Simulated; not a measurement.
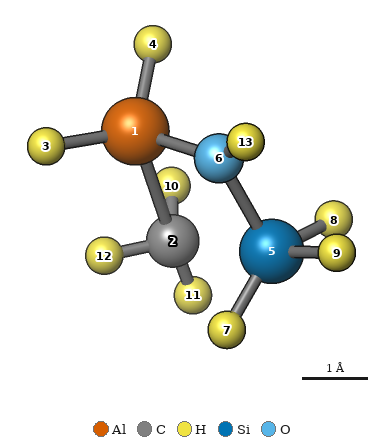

**Figure 1.** The input geometry (ball-and-stick view, seen at a tilt; atoms are numbered from 1 in the order of the input). Sticks mark near contacts.

## Run report: CH9AlOSi, geometry relaxation (part 1 of 2)

- system: CH9AlOSi
- method: RKS PBE0-D4/def2-SVP

The input holds or restrains some coordinates. Figures and captions count atoms from 1; the log counts them from 0 in places.

## Output
```
Functional definition: PBE0
  name "PBE0"
  cite "Adamo & Barone, J. Chem. Phys. 110, 6158 (1999) doi:10.1063/1.478522"
  cite "Perdew, Burke & Ernzerhof, Phys. Rev. Lett. 77, 3865 (1996) doi:10.1103/PhysRevLett.77.3865"
  parent pbe
  parameter a = 0.25
  parameter kappa = 0.804
  parameter beta = 0.06672455060314922
  exchange = (1 - a)*pbe_x(kappa = kappa, mu = beta*pi^2/3) + a*exact_x
  correlation = pbe_c(beta = beta)
1132 factors; integrals over basis functions are off by at most 4.1e-4 eV
mean field evaluation 1: about -17681.7702 eV, gradient 5.4e1 eV
mean field evaluation 2: about -17678.1665 eV, gradient 6.7e1 eV
mean field evaluation 4: about -17687.7049 eV, gradient 3.2e0 eV
mean field evaluation 8: about -17687.7395 eV, gradient 6.1e-2 eV
mean field -17687.73949678 eV, -650.0124373263 hartree, gradient 1.8e-5 eV, S^2 0.000000; 0 other end points of the search recorded, 0 dependent functions left out
the calculation of the forces begins
reference -17687.73953035 eV, -650.0124385599 hartree; 25, 25 occupied and 84, 84 virtual orbitals, 1132 factors
relax step   1: F+E_penalty+E_count = -17687.98052861 eV  Δ(F+E_penalty+E_count) = +0.000e0 eV  max|allowed force component| = 6.744e-1 eV/Å  Δτ_max = 0.0000 Å  (24 SCF iters, accepted)
  distance Al 0 - O 5 held at 1.747034 Å   reaction = -1.1557e0 eV/Å
  distance C 1 - Si 4 held at 2.201359 Å   reaction = -2.8285e-1 eV/Å
  distance Al 0 - C 1 held at 2.200069 Å   reaction = +1.0036e0 eV/Å
  distance Si 4 - O 5 held at 1.837509 Å   reaction = +8.6072e-1 eV/Å
these checks for a lower state are left out or cut short: starts, cluster_reference, orbital_swaps, neighbouring_geometries, increment
1132 factors; integrals over basis functions are off by at most 5.0e-4 eV
mean field evaluation 16: about -17687.8969 eV, gradient 7.6e0 eV
mean field -17688.06147888 eV, -650.0242699502 hartree, gradient 2.6e-5 eV, S^2 0.000000; 0 other end points of the search recorded, 0 dependent functions left out
[... from here on the field's lines of each further geometry are left out, up to the last ...]
relax step   2: F+E_penalty+E_count = -17688.30188133 eV  Δ(F+E_penalty+E_count) = -3.214e-1 eV  max|allowed force component| = 4.047e-1 eV/Å  Δτ_max = 0.1952 Å  (26 SCF iters, accepted)
relax step   3: F+E_penalty+E_count = -17688.37543550 eV  Δ(F+E_penalty+E_count) = -7.355e-2 eV  max|allowed force component| = 5.349e-1 eV/Å  Δτ_max = 0.1527 Å  (23 SCF iters, accepted)
relax step   4: F+E_penalty+E_count = -17688.39060346 eV  Δ(F+E_penalty+E_count) = -1.517e-2 eV  max|allowed force component| = 1.689e-1 eV/Å  Δτ_max = 0.0429 Å  (24 SCF iters, accepted)
relax step   5: F+E_penalty+E_count = -17688.39948776 eV  Δ(F+E_penalty+E_count) = -8.884e-3 eV  max|allowed force component| = 1.755e-1 eV/Å  Δτ_max = 0.1203 Å  (23 SCF iters, accepted)
relax step   6: F+E_penalty+E_count = -17688.42245180 eV  Δ(F+E_penalty+E_count) = -2.296e-2 eV  max|allowed force component| = 2.420e-1 eV/Å  Δτ_max = 0.2000 Å  (25 SCF iters, accepted)
relax step   7: F+E_penalty+E_count = -17688.40914362 eV  Δ(F+E_penalty+E_count) = +1.331e-2 eV  max|allowed force component| = 8.823e-1 eV/Å  Δτ_max = 0.1979 Å  (25 SCF iters, rejected (line search))
relax step   8: F+E_penalty+E_count = -17688.43883220 eV  Δ(F+E_penalty+E_count) = -1.638e-2 eV  max|allowed force component| = 1.382e-1 eV/Å  Δτ_max = 0.0989 Å  (23 SCF iters, accepted)
relax step   9: F+E_penalty+E_count = -17688.44872848 eV  Δ(F+E_penalty+E_count) = -9.896e-3 eV  max|allowed force component| = 1.394e-1 eV/Å  Δτ_max = 0.0973 Å  (23 SCF iters, accepted)
relax step  10: F+E_penalty+E_count = -17688.45037959 eV  Δ(F+E_penalty+E_count) = -1.651e-3 eV  max|allowed force component| = 2.791e-1 eV/Å  Δτ_max = 0.1449 Å  (24 SCF iters, accepted)
relax step  11: F+E_penalty+E_count = -17688.45876200 eV  Δ(F+E_penalty+E_count) = -8.382e-3 eV  max|allowed force component| = 7.411e-2 eV/Å  Δτ_max = 0.0922 Å  (24 SCF iters, accepted)
the calculation of the forces begins
reference -17688.22016263 eV, -650.0301014706 hartree; 25, 25 occupied and 84, 84 virtual orbitals, 1132 factors
relax step  12: F+E_penalty+E_count = -17688.45994357 eV  Δ(F+E_penalty+E_count) = -1.182e-3 eV  max|allowed force component| = 2.792e-2 eV/Å  Δτ_max = 0.0270 Å  (24 SCF iters, accepted)
```

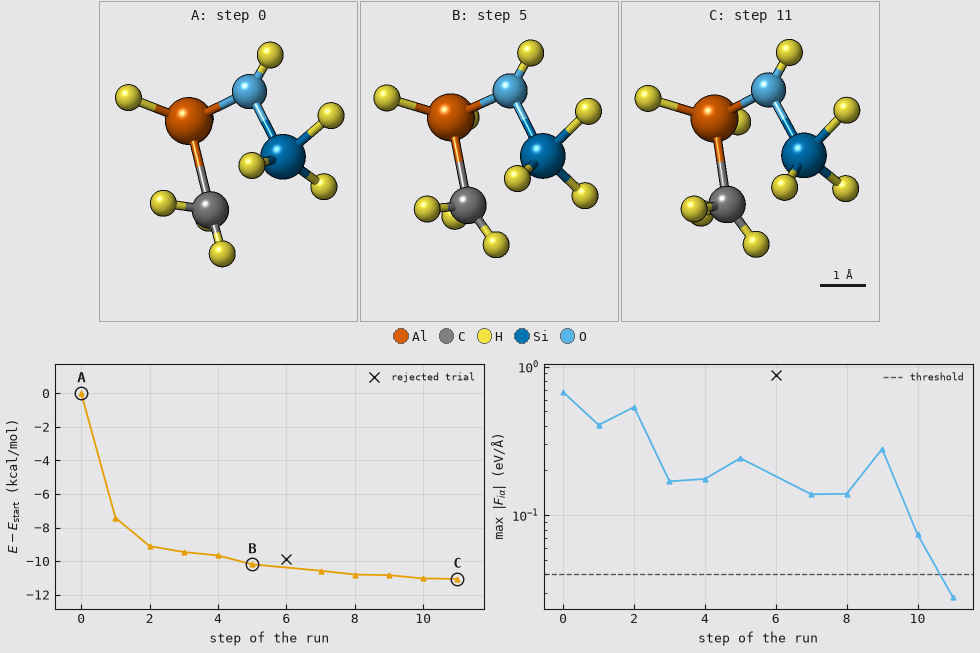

**Figure 2.** Frames of the restrained relaxation (ball-and-stick view, seen at a tilt) above the curves, on which the letters mark them (the first geometry is step 0 here and step 1 in the log).

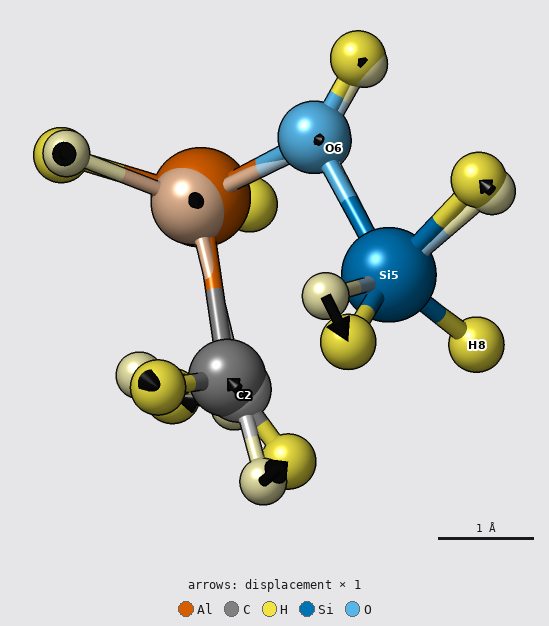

**Figure 3.** Start (faint) and end (solid) with the displacements as black arrows, at true length (ball-and-stick view, seen at a tilt). The two geometries are laid on each other by the best rigid fit. The energy falls by 11.1 kcal/mol in 11 geometry steps. The largest force component left free by the constraints goes from 0.67 to 0.028 eV/Å. The line search rejected the trial step at point 6 (counted from 0) and went back. The atom that moves furthest after the best rigid fit is H10 (0.70 Å). Largest moves by element: H 0.70 Å, C 0.18 Å, Al 0.18 Å, O 0.09 Å, Si 0.04 Å. Among the contacts that change: Al1–H3 1.545 → 1.588 Å, Si5–H7 1.470 → 1.496 Å, Si5–H8 1.470 → 1.491 Å, C2–H10 1.111 → 1.121 Å. Among the angles that change: Al1–C2–H11 178.6° → 141.3°, Al1–C2–H12 77.6° → 110.2°, H7–Si5–H8 142.2° → 116.4°. (Atoms are counted from 1 in the order of the input.)

```
  distance Al 0 - O 5 held at 1.747034 Å   reaction = -1.8542e0 eV/Å
  distance C 1 - Si 4 held at 2.201359 Å   reaction = -4.0584e-1 eV/Å
  distance Al 0 - C 1 held at 2.200069 Å   reaction = +6.2647e-1 eV/Å
  distance Si 4 - O 5 held at 1.837509 Å   reaction = -2.2312e-2 eV/Å
1132 factors; integrals over basis functions are off by at most 5.7e-4 eV
mean field -17688.22012935 eV, -650.0301002473 hartree, gradient 3.7e-5 eV, S^2 0.000000; 1 other end points of the search recorded, 0 dependent functions left out
the calculation of the forces begins
reference -17688.22016263 eV, -650.0301014706 hartree; 25, 25 occupied and 84, 84 virtual orbitals, 1132 factors
Total energy: -17688.45997686 eV, -650.0389144808 hartree
Atom 0 at    -0.029855    -1.504884     0.528094 Å, force    -1.678953    -0.367912     0.863412 eV/Å
Atom 1 at    -1.250036     0.297470     0.207183 Å, force    -0.006423    -0.654144     0.210457 eV/Å
Atom 2 at    -0.768467    -2.648980    -0.288359 Å, force    -0.003736     0.002216     0.000700 eV/Å
Atom 3 at     0.357585    -1.677466     2.059724 Å, force     0.009223     0.016711     0.001813 eV/Å
Atom 4 at     0.688237     1.073008    -0.491113 Å, force     0.364448     0.163100    -0.115558 eV/Å
Atom 5 at     1.211188    -0.685538    -0.388754 Å, force     1.319617     0.840997    -0.972180 eV/Å
Atom 6 at    -0.184281     1.707061    -1.527147 Å, force    -0.027716    -0.016406     0.010728 eV/Å
Atom 7 at     0.859410     1.827587     0.783460 Å, force     0.027924     0.016286    -0.001030 eV/Å
Atom 8 at     2.040605     1.318410    -1.162280 Å, force     0.010501     0.016200     0.008662 eV/Å
Atom 9 at    -1.746344    -0.327587     0.994881 Å, force    -0.004240    -0.015524     0.004644 eV/Å
Atom 10 at    -1.425474     1.298951     0.623374 Å, force     0.009917     0.003401    -0.010256 eV/Å
Atom 11 at    -1.878139     0.176911    -0.687924 Å, force    -0.002121    -0.006768    -0.008727 eV/Å
Atom 12 at     2.125671    -0.854840    -0.651139 Å, force    -0.018442     0.001842     0.007335 eV/Å
Dipole moment:     0.159715    -0.030362    -0.103965 e Å
```

## Trajectory as extended XYZ (Å, eV, eV/Å), 12 frames, from step=1 to step=12
```
13
Properties=species:S:1:pos:R:3:forces:R:3 step=1 energy=-17687.98053
Al   -0.1379   -1.4662    0.3877   -1.0691  -0.2422   0.4488
C    -1.2504    0.4309    0.3272    0.5585  -1.5407   0.1231
H    -0.7356   -2.4956   -0.5980   -0.4192  -0.2911  -0.4483
H     0.1488   -1.9087    1.8408   -0.0072  -0.0195   0.6744
Si    0.6860    1.1069   -0.4724    0.5933  -0.7542  -0.0695
O     1.2346   -0.6391   -0.3082    0.6714   1.3239  -0.5466
H     0.0036    1.2524   -1.7666   -0.5805   0.5339  -0.2768
H     0.8937    1.7870    0.8141   -0.3498   0.6628   0.3607
H     2.0639    1.4616   -1.0217    0.3538  -0.0796  -0.1071
H    -1.3611    0.1024    1.3824   -0.1615   0.1937   0.2175
H    -1.7804    1.3870    0.3009    0.2657   0.2738  -0.1321
H    -1.8954   -0.2432   -0.2737   -0.2835   0.1212  -0.1388
H     2.1303   -0.7753   -0.6125    0.4281  -0.1820  -0.1054
13
Properties=species:S:1:pos:R:3:forces:R:3 step=2 energy=-17688.30188
Al   -0.0876   -1.5397    0.3865   -1.5955  -0.2001   0.6278
C    -1.2102    0.3515    0.3278   -0.4687  -0.6587   0.2812
H    -0.7854   -2.5168   -0.6422   -0.0113  -0.0987  -0.0316
H     0.1404   -1.9020    1.9089    0.0296  -0.0754   0.0669
Si    0.6964    1.1022   -0.4766    0.2657  -0.4267  -0.0297
O     1.2417   -0.6446   -0.3091    1.3870   1.1709  -0.7778
H    -0.0849    1.3548   -1.7305   -0.0303   0.3137   0.1501
H     0.7924    1.8786    0.8015   -0.1574   0.2385  -0.1898
H     2.1009    1.4200   -1.0279   -0.0394  -0.0918   0.0292
H    -1.4043    0.1082    1.4043    0.0367   0.1659  -0.2230
H    -1.5944    1.3917    0.2419    0.2924  -0.4047  -0.0002
H    -1.9518   -0.2383   -0.2699    0.1598   0.2492   0.0899
H     2.1470   -0.7655   -0.6148    0.1312  -0.1822   0.0069
13
Properties=species:S:1:pos:R:3:forces:R:3 step=3 energy=-17688.37544
Al   -0.0690   -1.5649    0.3837   -1.7201  -0.4392   0.7395
C    -1.2151    0.3126    0.3391   -0.5232  -0.2625   0.1542
H    -0.7646   -2.5647   -0.6435    0.0530   0.0285   0.0468
H     0.1644   -1.9483    1.9127    0.0131  -0.0101  -0.0762
Si    0.6840    1.0739   -0.4732    0.3698   0.3927  -0.1939
O     1.2578   -0.6640   -0.3092    1.3558   0.9806  -0.7307
H    -0.1092    1.4926   -1.6909    0.1035  -0.0966   0.2769
H     0.7219    1.9923    0.7280   -0.0381  -0.1862  -0.2376
H     2.0996    1.3474   -1.0194   -0.0950   0.0066   0.0331
H    -1.4525    0.1277    1.4171    0.1505   0.0448  -0.2685
H    -1.4849    1.3872    0.2222    0.1185  -0.5349   0.0759
H    -2.0038   -0.2024   -0.2662    0.3020   0.1450   0.1274
H     2.1717   -0.7894   -0.6004   -0.0898  -0.0686   0.0531
13
Properties=species:S:1:pos:R:3:forces:R:3 step=4 energy=-17688.39060
Al   -0.0788   -1.5604    0.3888   -1.6719  -0.3858   0.6977
C    -1.2119    0.3245    0.3295   -0.1816  -0.5945   0.1965
H    -0.7599   -2.5672   -0.6346    0.0011   0.0107   0.0060
H     0.1668   -1.9573    1.9081    0.0000   0.0069  -0.0101
Si    0.6944    1.0766   -0.4743    0.1751   0.2201  -0.1572
O     1.2520   -0.6661   -0.3050    1.3978   1.0768  -0.7527
H    -0.1351    1.4831   -1.6582    0.1497  -0.0050   0.0429
H     0.7080    1.9847    0.7209    0.0523  -0.0598  -0.0908
H     2.1015    1.3589   -1.0261   -0.0689  -0.0340   0.0224
H    -1.4333    0.1291    1.4025    0.0044  -0.0060  -0.0755
H    -1.4837    1.3868    0.2235    0.0566  -0.1689   0.0348
H    -1.9840   -0.1911   -0.2828    0.0976   0.0370   0.0553
H     2.1642   -0.8017   -0.5924   -0.0122  -0.0974   0.0306
```

The PBE0-D4/def2-SVP run behind this (13 atoms in its input) took 46 s of wall time on 4 threads of Intel Xeon at 2.5 GHz. Launch command: `dft run in.yaml --threads 4 --pin off --events-out ev --progress --plain --max-ram 9574MiB`. The host was shared, and the program was a development build.
